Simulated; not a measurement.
# How the atoms sit in Sc₂TiO₅

Sc₂TiO₅, orthorhombic, space group Cmc2₁ (No. 36), a = 3.844 Å, b = 10.145 Å and c = 10.246 Å. This is the relaxed structure, by r²SCAN.

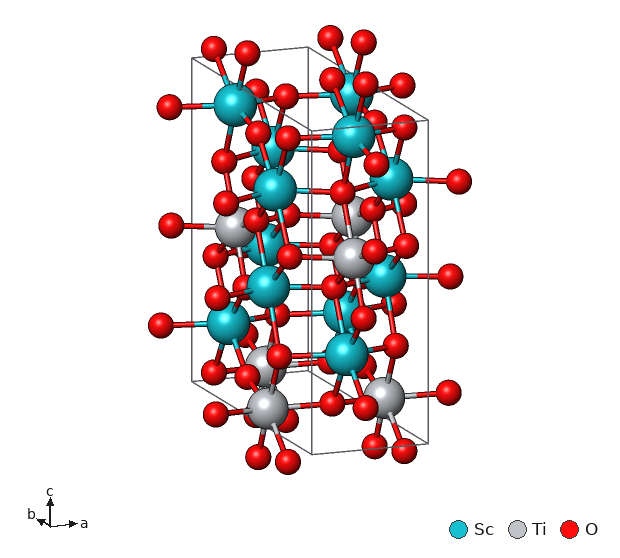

Thin lines mark the conventional cell. Atoms beyond the cell are drawn where they complete the neighbours of those inside.

## Questions

1. How many O atoms surround each Sc, and how far away?
2. How many O atoms surround each Ti, and how far away?

## Answers

1. Six O, 1.99–2.26 Å away.
2. Six O, 1.83–2.14 Å away.

Whether Sc₂TiO₅ takes this structure at room conditions isn't tested here.

The run (cell relaxation, r2SCAN, Sc2TiO5, 16 atoms, k-mesh 7×7×3, cutoff 500 eV) took 2 min on 4 threads of Arm Neoverse V2, shared host.
